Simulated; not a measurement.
**CHAl (singlet): trial inputs and their diagnosis at angle C2–Al1–H3 = 123.4°**

3 inputs are run for CHAl (singlet) as typed; the log has to tell whether the result can be used and what must change.

Computed with an electronic-structure code, Gaussian basis. Level: the settings change from run to run.

## Step 1: What is computed

The geometry derives from a PBE0/def2-TZVP stationary point (not a proven minimum). One angle is set to the value named; bond lengths are kept.

3 atoms, charge 0, spin multiplicity 1.

Atoms are counted from 1 here; the program's logs count them from 0.

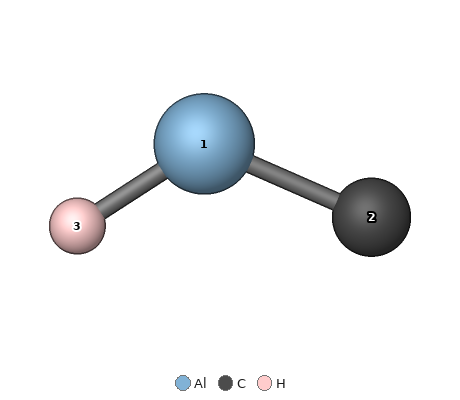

The structure; aluminium light blue, carbon dark grey, hydrogen pink; atoms are numbered from 1 in the order of the file.

## Step 2: Input 1

The input, in.yaml:

```yaml
crystal:
  periodic: [false, false, false]
  atoms:
    - {symbol: Al, position_ang: [-0.292827, 0.000000, 0.473237]}
    - {symbol: C, position_ang: [0.619095, 0.000000, -1.220387]}
    - {symbol: H, position_ang: [0.461500, 0.000000, 1.874174]}
basis:
  gaussian: {orbitals: STO-3G}
magnetization: {spin_polarized: false}
correlation: {method: mp2, frozen_orbitals: {Al: 20}}
accuracy: high
```

On the command line:

```sh
> dft run in.yaml --threads 1 --pin off --events-out ev --progress --plain --max-ram 2393MiB
```

Output:

```text
Functional definition: HF
  name "HF"
  cite "Fock, Z. Phys. 61, 126 (1930) doi:10.1007/BF01340294"
  parent pbe
  exchange = exact_x
  correlation = 0
Error: "frozen_orbitals" has no count for C
```

Wall time 0.06 s (1 thread of AMD EPYC 9R14, shared host).

**Diagnosis.** The run was refused. The frozen-orbital counts are incomplete or too large. Cure: leave frozen_orbitals out, or give each element a count that its core has.

## Step 3: Input 2

The input, in.yaml:

```yaml
crystal:
  periodic: [false, false, false]
  atoms:
    - {symbol: Al, position_ang: [-0.292827, 0.000000, 0.473237]}
    - {symbol: C, position_ang: [0.619095, 0.000000, -1.220387]}
    - {symbol: H, position_ang: [0.461500, 0.000000, 1.874174]}
basis:
  gaussian: {orbitals: cc-pVDZ}
magnetization: {spin_polarized: false}
hamiltonian: {xc: hf}
symmetry: c1
output: {orbitals: {seedname: orbitals}}
```

The command is unchanged.

Output:

```text
Error: YAML parse error: error: line 11 column 1: unknown field `symmetry`, expected one of crystal, accuracy, basis, kpoints, hamiltonian, magnetization, projection, total_charge, correlation, batch, efield, external_charges, scf, relax, neb, saddle, md, ramp, phonons, dielectric, real_time, elastic, magnetic_configurations, gw, evaluate, workflow, output, checkpoint, execution
  --> <input>:11:1
   |
 9 | magnetization: {spin_polarized: false}
10 | hamiltonian: {xc: hf}
11 | symmetry: c1
   | ^ unknown field `symmetry`, expected one of crystal, accuracy, basis, kpoints, hamiltonian, magnetization, projection, total_charge, correlation, batch, efield, external_charges, scf, relax, neb, saddle, md, ramp, phonons, dielectric, real_time, elastic, magnetic_configurations, gw, evaluate, workflow, output, checkpoint, execution
12 | output: {orbitals: {seedname: orbitals}}
   |
```

Wall time 0.03 s (1 thread of AMD EPYC 9R14, shared host).

Diagnosis: The run was refused. The input holds a key that the program doesn't read here. To mend it, remove it or spell it as the reference does.

## Step 4: Input 3

The input, in.yaml:

```yaml
crystal:
  periodic: [false, false, false]
  atoms:
    - {symbol: Al, position_ang: [-0.292827, 0.000000, 0.473237]}
    - {symbol: C, position_ang: [0.619095, 0.000000, -1.220387]}
    - {symbol: H, position_ang: [0.461500, 0.000000, 1.874174]}
basis:
  gaussian: {orbitals: "6-31G*", point_charges: [{charge: -0.50, position_ang: [5.369, 0.658, -0.605]}]}
magnetization: {spin_polarized: false}
correlation: {method: ccsd, electrons: outside_noble_gas}
accuracy: high
scf: {lower_state_search: light}
frozen_core: true
output: {forces: true}
```

Launched as before.

Output:

```text
Error: YAML parse error: error: line 13 column 1: unknown field `frozen_core`, expected one of crystal, accuracy, basis, kpoints, hamiltonian, magnetization, projection, total_charge, correlation, batch, efield, external_charges, scf, relax, neb, saddle, md, ramp, phonons, dielectric, real_time, elastic, magnetic_configurations, gw, evaluate, workflow, output, checkpoint, execution
  --> <input>:13:1
   |
11 | accuracy: high
12 | scf: {lower_state_search: light}
13 | frozen_core: true
   | ^ unknown field `frozen_core`, expected one of crystal, accuracy, basis, kpoints, hamiltonian, magnetization, projection, total_charge, correlation, batch, efield, external_charges, scf, relax, neb, saddle, md, ramp, phonons, dielectric, real_time, elastic, magnetic_configurations, gw, evaluate, workflow, output, checkpoint, execution
14 | output: {forces: true}
   |
```

Run time: 0.03 s. Hardware: 1 thread of AMD EPYC 9R14, shared host.

Diagnosis: The run was refused. The input holds a key that the program doesn't read here. To mend it, remove it or spell it as the reference does.

## Step 5: Summary

```
input               level    ended                                                     cause    time
    1   MP2 on RHF/STO-3G  refused     the frozen-orbital counts are incomplete or too large  0.06 s
    2          HF/cc-pVDZ  refused  the input holds a key that the program doesn't read here  0.03 s
    3  CCSD on RHF/6-31G*  refused  the input holds a key that the program doesn't read here  0.03 s
```

3 refused.
